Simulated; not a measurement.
# SiO2 (P3_121): Mg_i (void), q = +1

One charge state (+1) of a interstitial in SiO2 (P3_121), run in a cell of 72 host atoms with 1 Mg put in.

Calculated with an electronic-structure code; plane-wave PAW DFT, r2SCAN; relaxation and single points of a defect supercell at fixed charge in a uniform background.

## 1. The starting structure

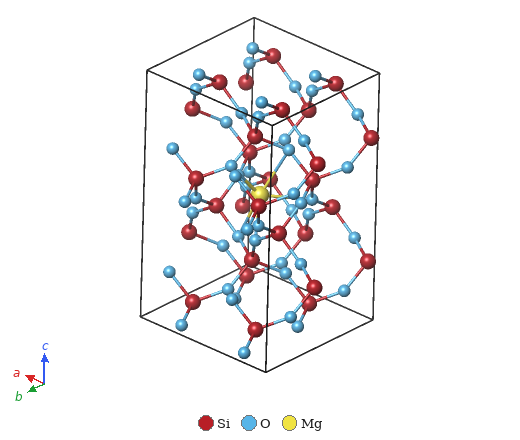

The cell as given, from a free direction (silicon red, oxygen blue, magnesium yellow). Some periodic images of atoms are drawn too.

The cell holds 73 atoms: 24 Si, 48 O and 1 Mg. Its edges and angles: a = 9.842 Å, b = 9.842 Å, c = 10.833 Å, α = 90.0°, β = 90.0°, γ = 120.0°. It derives from SiO2 (space group P3_121). Nearest the centre at fractional (1.000, 0.173, 0.083): Mg73 at 0.00 Å, O54 at 2.26 Å, O6 at 2.26 Å, O59 at 2.27 Å, O7 at 2.27 Å, O13 at 2.39 Å, O44 at 2.39 Å, Si1 at 2.47 Å. The cell carries charge +1.

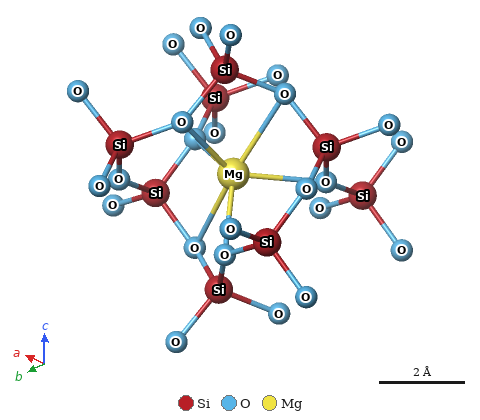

The atoms within 5 Å of the centre.

Known beforehand: the electronic dielectric constant, (2.49, 2.49, 2.52), and the static one, (4.64, 4.64, 4.86), computed on the host (DFPT, PBEsol, on the r2SCAN cell), and a cell off the functional's own equilibrium shifts the ionic part.

The cell's shortest repeat is 9.8 Å.

The total moment is held at 1 μB.

## 2. Relaxation, r2SCAN

Random displacements of about 0.05 Å break the site symmetry at the start, so that the relaxation can reach a distorted minimum if there is one. Forces are taken at one point at (¼, ¼, ¼). The cell holds 1 electron fewer than the neutral one, with a uniform background that keeps it neutral on the whole. The electron count is odd, so at least one spin is unpaired; this run locks the moment at 1 μB.

Input file qp1_M1.relax/input.yaml:

```yaml
crystal:
  lattice:
    - [9.84220413, 0.0, 0.0]
    - [-4.92110207, 8.52359881, 0.0]
    - [0.0, 0.0, 10.83306953]
  atoms:
    - { symbol: Si, position: [0.26551436, 0.26551436, 0.0] }
    - { symbol: Si, position: [0.0, 0.23448564, 0.33333333] }
    - { symbol: Si, position: [0.23448564, 0.0, 0.16666667] }
    - { symbol: O, position: [0.13451903, 0.2066065, 0.39229212] }
    - { symbol: O, position: [0.2933935, 0.42791253, 0.05895878] }
    - { symbol: O, position: [0.07208747, 0.36548097, 0.22562545] }
    - { symbol: O, position: [0.2066065, 0.13451903, 0.10770788] }
    - { symbol: O, position: [0.36548097, 0.07208747, 0.27437455] }
    - { symbol: O, position: [0.42791253, 0.2933935, 0.44104122] }
    - { symbol: Si, position: [0.26551436, 0.26551436, 0.5] }
    - { symbol: Si, position: [0.0, 0.23448564, 0.83333333] }
    - { symbol: Si, position: [0.23448564, 0.0, 0.66666667] }
    - { symbol: O, position: [0.13451903, 0.2066065, 0.89229212] }
    - { symbol: O, position: [0.2933935, 0.42791253, 0.55895878] }
    - { symbol: O, position: [0.07208747, 0.36548097, 0.72562545] }
    - { symbol: O, position: [0.2066065, 0.13451903, 0.60770788] }
    - { symbol: O, position: [0.36548097, 0.07208747, 0.77437455] }
    - { symbol: O, position: [0.42791253, 0.2933935, 0.94104122] }
    - { symbol: Si, position: [0.26551436, 0.76551436, 0.0] }
    - { symbol: Si, position: [0.0, 0.73448564, 0.33333333] }
    - { symbol: Si, position: [0.23448564, 0.5, 0.16666667] }
    - { symbol: O, position: [0.13451903, 0.7066065, 0.39229212] }
    - { symbol: O, position: [0.2933935, 0.92791253, 0.05895878] }
    - { symbol: O, position: [0.07208747, 0.86548097, 0.22562545] }
    - { symbol: O, position: [0.2066065, 0.63451903, 0.10770788] }
    - { symbol: O, position: [0.36548097, 0.57208747, 0.27437455] }
    - { symbol: O, position: [0.42791253, 0.7933935, 0.44104122] }
    - { symbol: Si, position: [0.26551436, 0.76551436, 0.5] }
    - { symbol: Si, position: [0.0, 0.73448564, 0.83333333] }
    - { symbol: Si, position: [0.23448564, 0.5, 0.66666667] }
    - { symbol: O, position: [0.13451903, 0.7066065, 0.89229212] }
    - { symbol: O, position: [0.2933935, 0.92791253, 0.55895878] }
    - { symbol: O, position: [0.07208747, 0.86548097, 0.72562545] }
    - { symbol: O, position: [0.2066065, 0.63451903, 0.60770788] }
    - { symbol: O, position: [0.36548097, 0.57208747, 0.77437455] }
    - { symbol: O, position: [0.42791253, 0.7933935, 0.94104122] }
    - { symbol: Si, position: [0.76551436, 0.26551436, 0.0] }
    - { symbol: Si, position: [0.5, 0.23448564, 0.33333333] }
    - { symbol: Si, position: [0.73448564, 0.0, 0.16666667] }
    - { symbol: O, position: [0.63451903, 0.2066065, 0.39229212] }
    - { symbol: O, position: [0.7933935, 0.42791253, 0.05895878] }
    - { symbol: O, position: [0.57208747, 0.36548097, 0.22562545] }
    - { symbol: O, position: [0.7066065, 0.13451903, 0.10770788] }
    - { symbol: O, position: [0.86548097, 0.07208747, 0.27437455] }
    - { symbol: O, position: [0.92791253, 0.2933935, 0.44104122] }
    - { symbol: Si, position: [0.76551436, 0.26551436, 0.5] }
    - { symbol: Si, position: [0.5, 0.23448564, 0.83333333] }
    - { symbol: Si, position: [0.73448564, 0.0, 0.66666667] }
    - { symbol: O, position: [0.63451903, 0.2066065, 0.89229212] }
    - { symbol: O, position: [0.7933935, 0.42791253, 0.55895878] }
    - { symbol: O, position: [0.57208747, 0.36548097, 0.72562545] }
    - { symbol: O, position: [0.7066065, 0.13451903, 0.60770788] }
    - { symbol: O, position: [0.86548097, 0.07208747, 0.77437455] }
    - { symbol: O, position: [0.92791253, 0.2933935, 0.94104122] }
    - { symbol: Si, position: [0.76551436, 0.76551436, 0.0] }
    - { symbol: Si, position: [0.5, 0.73448564, 0.33333333] }
    - { symbol: Si, position: [0.73448564, 0.5, 0.16666667] }
    - { symbol: O, position: [0.63451903, 0.7066065, 0.39229212] }
    - { symbol: O, position: [0.7933935, 0.92791253, 0.05895878] }
    - { symbol: O, position: [0.57208747, 0.86548097, 0.22562545] }
    - { symbol: O, position: [0.7066065, 0.63451903, 0.10770788] }
    - { symbol: O, position: [0.86548097, 0.57208747, 0.27437455] }
    - { symbol: O, position: [0.92791253, 0.7933935, 0.44104122] }
    - { symbol: Si, position: [0.76551436, 0.76551436, 0.5] }
    - { symbol: Si, position: [0.5, 0.73448564, 0.83333333] }
    - { symbol: Si, position: [0.73448564, 0.5, 0.66666667] }
    - { symbol: O, position: [0.63451903, 0.7066065, 0.89229212] }
    - { symbol: O, position: [0.7933935, 0.92791253, 0.55895878] }
    - { symbol: O, position: [0.57208747, 0.86548097, 0.72562545] }
    - { symbol: O, position: [0.7066065, 0.63451903, 0.60770788] }
    - { symbol: O, position: [0.86548097, 0.57208747, 0.77437455] }
    - { symbol: O, position: [0.92791253, 0.7933935, 0.94104122] }
    - { symbol: Mg, position: [1.0, 0.173454, 0.083333] }
  host:
    repeats: [2, 2, 2]
    atoms:
      - { symbol: Si, position: [0.53102872, 0.53102872, 0.0] }
      - { symbol: Si, position: [0.0, 0.46897128, 0.66666667] }
      # ... 7 more atoms of the perfect host
total_charge: 1
basis:
  ecutwfc: 500
  xc_grid: 2
hamiltonian:
  xc: r2scan
  pseudopotentials: { kind: paw, paw: { folder: soft_1 } }
kpoints:
  mp_grid: { grid: [1, 1, 1], shift: [0.25, 0.25, 0.25] }
magnetization:
  spin_polarized: true
  initial_magnetization: 1
  spin_locking: { lock_magnetization: hard }
scf:
  occupations: { method: fixed }
  max_iter: 100
output:
  forces: true
  charged_corrections:
    epsilon: [2.49, 2.49, 2.52]
    static_epsilon: [4.64, 4.64, 4.86]
    defect_position: [1.0, 0.173454, 0.083333]
relax:
  f_tol: 0.02
  max_steps: 80
  random_displacement: { amplitude: 0.05, seed: 257 }
checkpoint:
  write: "../qp1_M1.relax.run"
  compress: false
  write_wavefunctions: true
  write_every: 100000
```

Started as:

```console
> dft run input.yaml --threads 4 --pin off --max-ram 15073MiB --backend cpu --events-out ev --progress --plain --runs-dir out
```

Numbers of over 12 decimals in the logs are rounded to 6 here.

Log:

```text
[... repeated set-up lines and file paths are left out, and long positions are rounded to six places ...]
Warning: This run holds its total moment fixed (magnetization.spin_locking.lock_magnetization: hard) and mixes its density by anderson or broyden (scf.mixing.algorithm, typed or taken by auto). [...]
Engine: dft, aarch64-unknown-linux-gnu
Pseudopotentials: kind: paw
Pseudopotential: Si, paw, valence charge 4, recommended cutoff 500 eV (meta_gga), soft_1/Si.paw
Pseudopotential: O, paw, valence charge 6, recommended cutoff 500 eV (meta_gga), soft_1/O.paw
Pseudopotential: Mg, paw, valence charge 10, recommended cutoff 500 eV (meta_gga), soft_1/Mg.paw
Functional definition: r2SCAN
  parameter k0 = 0.174
  parameter k1 = 0.065
  parameter a1 = 4.9479
  exchange = r2scan_x(k0 = k0, k1 = k1, a1 = a1)
  correlation = r2scan_c
Crystal: 73 atoms, lattice volume = 908.797 Å³
Basis set: ecut = 500 eV, 23025 PW (Γ), exchange–correlation on 144×144×160 points (8 copies of the dense FFT grid, shifted against one another)
Bands: 270, of which v1, the nominal top of the filled ones, is band 197 counted from 1 (196 counted from 0)
Symmetry: 1 space group operations
k-points: 1
Non-local potential: Si, projectors of the file, l = 0: 2, l = 1: 2, l = 2: 1
Non-local potential: O, projectors of the file, l = 0: 2, l = 1: 2, l = 2: 1
Non-local potential: Mg, projectors of the file, l = 0: 3, l = 1: 2, l = 2: 1
PAW form: soft (Blöchl's): semilocal exchange-correlation on the pseudo side does not see the compensation charge
PAW frozen core: Si, regenerated for the run's functional (the file was generated under x = pbe(κ = 0.804, μ = 0.219515), c = pbe(β = 0.066725))
PAW frozen core: O, regenerated for the run's functional (the file was generated under x = pbe(κ = 0.804, μ = 0.219515), c = pbe(β = 0.066725))
PAW frozen core: Mg, regenerated for the run's functional (the file was generated under x = pbe(κ = 0.804, μ = 0.219515), c = pbe(β = 0.066725))
PAW one-centre angular grid: Si, 302 points (default); XC on 160 Gauss nodes
PAW one-centre angular grid: O, 302 points (default); XC on 160 Gauss nodes
PAW one-centre angular grid: Mg, 302 points (default); XC on 224 Gauss nodes
Initial density: superposition of atomic densities (chi_scale 0.1, normalization cell, long waves kept (reshape's long-wave potential 0.59 eV rms))
Starting moments: Σ|m| = 1 μB on 73 of 73 sites
Initial wavefunctions: pseudopotential atomic-orbital guess
Functional: x = r2scan, c = r2scan; τ floored in thin density (d = 2e-4 eV/Å³)
SCF iter   1: F=—  HF=-44679.749708 eV  |F-HF|=—  |Δ(HF+E_count)|=         —  Δρ=6.68e-2 (↑6.65e-2 ↓6.68e-2)  dr2=1.48e2  dr2_τ=4.14e0  dr2_m=8.40e-2  M=1.000 μB ∫|m|=1.035 μB  β_m=1.20  ethr=3.10e-3  ⟨swp⟩=6.0  Hψ=1960  notcnv=0  defer=142
preconditioner: auto → Resta (q_TF=auto, 2.373 Å⁻¹)  ε∞=2.9  [insulator: Δε(μ)=1.960 eV  Ē_g=15.200 eV  n_scr=212 (ndim 8)  ℏωp=20.9 eV  f_vac=0.005  ε∞_Penn≈2.9]
spin=Collinear: Resta preconditioning applied to the charge; magnetization (m = ρ↑ − ρ↓) channel mixes plain (no charge-response kernel on spin).
SCF iter   2: F=—  HF=-44650.507438 eV  |F-HF|=—  |Δ(HF+E_count)|=    2.92e1  Δρ=3.35e-2 (↑3.35e-2 ↓3.35e-2)  dr2=4.03e1  dr2_τ=4.25e-1  dr2_m=2.70e-3  M=1.000 μB ∫|m|=1.097 μB  β_m=1.20  ethr=3.10e-3  ⟨swp⟩=3.0  Hψ=965  notcnv=0  defer=142  κ⁻¹=1.0e0(r=1)
SCF iter   3: F=—  HF=-44646.763842 eV  |F-HF|=—  |Δ(HF+E_count)|=    3.74e0  Δρ=1.66e-2 (↑1.66e-2 ↓1.65e-2)  dr2=5.68e0  dr2_τ=8.89e-2  dr2_m=1.85e-3  M=1.000 μB ∫|m|=1.085 μB  β_m=1.20  ethr=3.10e-3  ⟨swp⟩=3.0  Hψ=893  notcnv=0  defer=143  κ⁻¹=5.1e-2(r=2)
SCF iter   4: F=—  HF=-44647.233506 eV  |F-HF|=—  |Δ(HF+E_count)|=   4.70e-1  Δρ=1.01e-2 (↑1.00e-2 ↓1.01e-2)  dr2=1.74e0  dr2_τ=3.71e-2  dr2_m=1.60e-3  M=1.000 μB ∫|m|=1.076 μB  β_m=1.20  ethr=1.45e-3  ⟨swp⟩=2.5  Hψ=492  notcnv=0  defer=143  κ⁻¹=8.9e-3(r=3)
SCF iter   5: F=—  HF=-44647.491557 eV  |F-HF|=—  |Δ(HF+E_count)|=   2.58e-1  Δρ=1.59e-3 (↑1.48e-3 ↓1.59e-3)  dr2=8.40e-2  dr2_τ=1.18e-3  dr2_m=9.59e-4  M=1.000 μB ∫|m|=1.080 μB  β_m=1.20  ethr=4.42e-4  ⟨swp⟩=3.0  Hψ=783  notcnv=0  defer=143  κ⁻¹=2.6e-4(r=4)
SCF iter   6: F=—  HF=-44647.504078 eV  |F-HF|=—  |Δ(HF+E_count)|=   1.25e-2  Δρ=1.01e-3 (↑1.01e-3 ↓9.74e-4)  dr2=3.46e-2  dr2_τ=5.74e-4  dr2_m=1.90e-4  M=1.000 μB ∫|m|=1.070 μB  β_m=1.20  ethr=2.14e-5  ⟨swp⟩=2.0  Hψ=953  notcnv=0  defer=143  κ⁻¹=2.1e-4(r=5)
SCF iter   7: F=—  HF=-44647.519329 eV  |F-HF|=—  |Δ(HF+E_count)|=   1.53e-2  Δρ=5.19e-4 (↑5.19e-4 ↓3.84e-4)  dr2=5.84e-3  dr2_τ=9.82e-5  dr2_m=3.42e-4  M=1.000 μB ∫|m|=1.068 μB  β_m=1.20  ethr=8.79e-6  ⟨swp⟩=3.5  Hψ=806  notcnv=0  defer=143  κ⁻¹=2.8e-5(r=6)
SCF iter   8: F=—  HF=-44647.521102 eV  |F-HF|=—  |Δ(HF+E_count)|=   1.77e-3  Δρ=4.03e-4 (↑4.03e-4 ↓3.07e-4)  dr2=4.89e-3  dr2_τ=5.38e-5  dr2_m=1.01e-4  M=1.000 μB ∫|m|=1.068 μB  β_m=1.20  ethr=1.49e-6  ⟨swp⟩=2.5  Hψ=936  notcnv=0  defer=143  κ⁻¹=4.3e-6(r=7)
SCF iter   9: F=—  HF=-44647.521604 eV  |F-HF|=—  |Δ(HF+E_count)|=   5.02e-4  Δρ=2.11e-4 (↑1.98e-4 ↓2.11e-4)  dr2=1.40e-3  dr2_τ=2.13e-5  dr2_m=1.33e-5  M=1.000 μB ∫|m|=1.068 μB  β_m=1.20  ethr=1.24e-6  ⟨swp⟩=3.0  Hψ=800  notcnv=0  defer=143  κ⁻¹=3.2e-6(r=8)
[...]
relax step  20: F+E_penalty+E_count = -44652.67595792 eV  Δ(F+E_penalty+E_count) = +4.762e-4 eV  max|allowed force component| = 6.824e-2 eV/Å  Δτ_max = 0.0250 Å  (8 SCF iters, dr2 threshold 4.05e-7 eV, rejected (line search))
[...]
relax step  21: F+E_penalty+E_count = -44652.67690682 eV  Δ(F+E_penalty+E_count) = -4.727e-4 eV  max|allowed force component| = 1.952e-2 eV/Å  Δτ_max = 0.0116 Å  (9 SCF iters, accepted)
NSCF: frozen V_eff on 1 k-points
the band table was solved once a step of the walk had ended and its energy, with any forces and stress, was formed, with the checks that follow a solve (2950 applications of the Hamiltonian). They found nothing against the state; [...]
iter 1 solved again at ethr=4.70e-12 eV; its pass at ethr=3.10e-3 eV (dr2=1.85e-8 eV) is discarded
SCF iter   1: F=—  HF=-44652.676907 eV  |F-HF|=—  |Δ(HF+E_count)|=         —  Δρ=8.95e-7 (↑8.63e-7 ↓8.95e-7)  dr2=1.85e-8  dr2_τ=3.68e-10  dr2_m=1.62e-10  M=1.000 μB ∫|m|=1.064 μB  β_m=1.20  ethr=4.70e-12  ⟨swp⟩=1.0  Hψ=1502  notcnv=0
SCF iter   2: F=-44652.676907 eV  HF=-44652.676907 eV  |F-HF|=1.16e-8  |Δ(HF+E_count)|=   8.22e-9  Δρ=6.31e-7 (↑6.31e-7 ↓6.26e-7)  dr2=1.07e-8  dr2_τ=1.83e-10  dr2_m=8.34e-12  M=1.000 μB ∫|m|=1.064 μB  ethr=4.69e-12  ⟨swp⟩=2.5  Hψ=942  notcnv=0
SCF 22 converged in 2 iterations: F = -44652.676907 eV  dr2 = 1.07e-8
NSCF: frozen V_eff on 1 k-points
the band table was solved once a step of the walk had ended and its energy, with any forces and stress, was formed, with the checks that follow a solve (1876 applications of the Hamiltonian). They found nothing against the state; [...]
SCF converged after 2 iterations
Stability not checked: this state was not tested for a lower state beside it, because the mixer in use, unlike msr1, does not test its closes by its own steps (another_mixer; see scf.mixing.algorithm and scf.lower_state_search)
Magnetization: 1.0000 μB (197.0000 up, 196.0000 down)
Absolute magnetization: 1.0625 μB (∫|ρ↑−ρ↓|, with the PAW one-centre terms)
Spin contamination: 0.0025 ħ² per cell (⟨S²⟩ above its minimum at these occupations)
Per-site moments (μB) at R_I (Å): [(-4.3540155494368724e-5, 0.653364), (-0.000701853, 0.666802), (0.000240842, 0.655918), [... 70 left out ...]
Free energy (F): -44652.676907 eV
Harris-Foulkes:  -44652.676907 eV  (|F-HF|=1.16e-8)
Internal energy: -44652.676907 eV  (E = F + TS)
E sigma→0 (E₀):  -44652.676907 eV
Fermi energy:    7.089902 (↑ 7.089902, ↓ 2.402674) eV
--- Per-component energies (eV) ---
  E_band       = -2235.761711
  E_kinetic    = 9465.769843
  E_local      = -25228.847433  (includes V_loc(G=0)·N_el)
  E_nonlocal   = 3184.039062
  E_hartree    = 9266.062536
  E_xc         = -4740.951418
  E_vxc        = -6250.795304  (∫ρ·V_xc dr)
  E_paw        = -20708.344358  (= ΣΔE_a)
  E_vpaw       = -2328.547443  (= ΣTr[D̂ρ^β])
  E_aug_tail   = 0.013525  (compensation charges beyond the density's cutoff)
  E_vtau       = 390.480904  (kinetic-family band-sum trace: ∫τ·v_τ [+ j·A + Jᵃ·Aᵃ] dr)
  E_ewald      = -15887.024888
  E_core_change = -3.393776  (= ΣΔE_core)
  E_smearing   = -0.000000  (= −TS)
  E_closure    = -0.000000  (closes the sum)
  E_deformation_potential = 12.117561  (in the stress; not in F)
  Σ components = -44652.676907   (vs F -44652.676907, Δ=0.00e0)
--- Forces (eV/Å), atoms counted from 1 ---
  atom   1  Si    -0.00565385     0.00695703    -0.00643145
  atom   2  Si    -0.00037256     0.00774049     0.00572516
  [... 2 atoms left out ...]
  atom   5  O      0.00673496    -0.01279391    -0.01130313
  atom   6  O      0.00091273    -0.01228720     0.00544625
  atom   7  O      0.00690607     0.01274819    -0.00623207
  [... 5 atoms left out ...]
  atom  13  O      0.01643798     0.00763954     0.00851664
  [... 25 atoms left out ...]
  atom  39  Si     0.00624557    -0.00662956    -0.00940493
  [... 4 atoms left out ...]
  atom  44  O      0.00319529     0.00955439    -0.00423922
  [... 9 atoms left out ...]
  atom  54  O      0.01374786    -0.00101240    -0.00768645
  [... 4 atoms left out ...]
  atom  59  O      0.00786409    -0.00143089    -0.01954660
  [... 13 atoms left out ...]
  atom  73  Mg    -0.00429005     0.00202989    -0.00279264
  max |Σ_I F_I| component: 1.74e-3 eV/Å
--- Charged-cell corrections in eV (Makov–Payne, q = +1.000 e, ε = [4.640, 4.640, 4.860]) ---
  F (periodic)     = -44652.676907  (uncorrected; the corrections below are reported, never added to it)
  E_corr1          = +0.447975  (monopole, q²α_M/2ε̄L, of the cell on which ε is isotropic)
  F Makov-Payne    = -44652.228932  (F + E_corr1; no measured alignment; for a localised charge, not one spread in a band: unchecked)
  no potential alignment in this run, which stands beside a crystal: run the host's input off dft write-host-input, and read the two finished runs by dft place-levels (neither reads a slab, a wire or a sheet, whose cell leaves a vacuum)
--- Band table (eV) ---
  k-point 0 ↑: bands = ["-73.3767", "-38.5269", "-38.4837", "-38.4652", [... 262 left out ...] "15.1294", "15.1844", "15.2526", "15.3022"]
  k-point 0 ↓: bands = ["-73.3417", "-38.4853", "-38.4374", "-38.3984", [... 262 left out ...] "15.1476", "15.1996", "15.2762", "15.3253"]
--- Relaxed structure (21 steps of the walk, 17 accepted, 0 SCFs on fresh bases) ---
  F+E_penalty+E_count = -44652.67690682 eV   max|allowed force component| = 1.952e-2 eV/Å
  atoms:
    - { symbol: Si, position: [0.282191, 0.278922, -0.000527] }
    - { symbol: Si, position: [-0.003571, 0.233524, 0.341164] }
    [... 2 atoms left out ...]
    - { symbol: O, position: [0.299921, 0.429481, 0.067859] }
    - { symbol: O, position: [0.070520, 0.360832, 0.229945] }
    - { symbol: O, position: [0.229186, 0.132009, 0.097594] }
    [... 5 atoms left out ...]
    - { symbol: O, position: [0.122564, 0.195795, 0.911774] }
    [... 25 atoms left out ...]
    - { symbol: Si, position: [0.740150, 0.006853, 0.170557] }
    [... 4 atoms left out ...]
    - { symbol: O, position: [0.838562, 0.074975, 0.301096] }
    [... 9 atoms left out ...]
    - { symbol: O, position: [0.929210, 0.300420, 0.937646] }
    [... 4 atoms left out ...]
    - { symbol: O, position: [0.756613, 0.898333, 0.052526] }
    [... 13 atoms left out ...]
    - { symbol: Mg, position: [0.995240, 0.014000, 0.052624] }
```

Wall time 15 min (4 threads of Arm Neoverse V2, shared host); peak memory 3.7 GiB; 59 min of CPU time.

[end of part 1 of 2]

[Logs are printed without paths, hosts, clocks, repeated set-up lines and the standing remarks that a program may print on its own settings, such as how far it seeks lower states.]

[Hosts, paths, dates, database ids (printed as entryN), source tags and the programs' standing remarks are cut or masked in the printed files.]

[A defect's name tells the site on which it was built; relaxed atoms can leave that site.]

[For some hosts the program warned that the k-mesh of the response run may be too coarse for force constants and the static dielectric constant; such warnings are not shown here.]
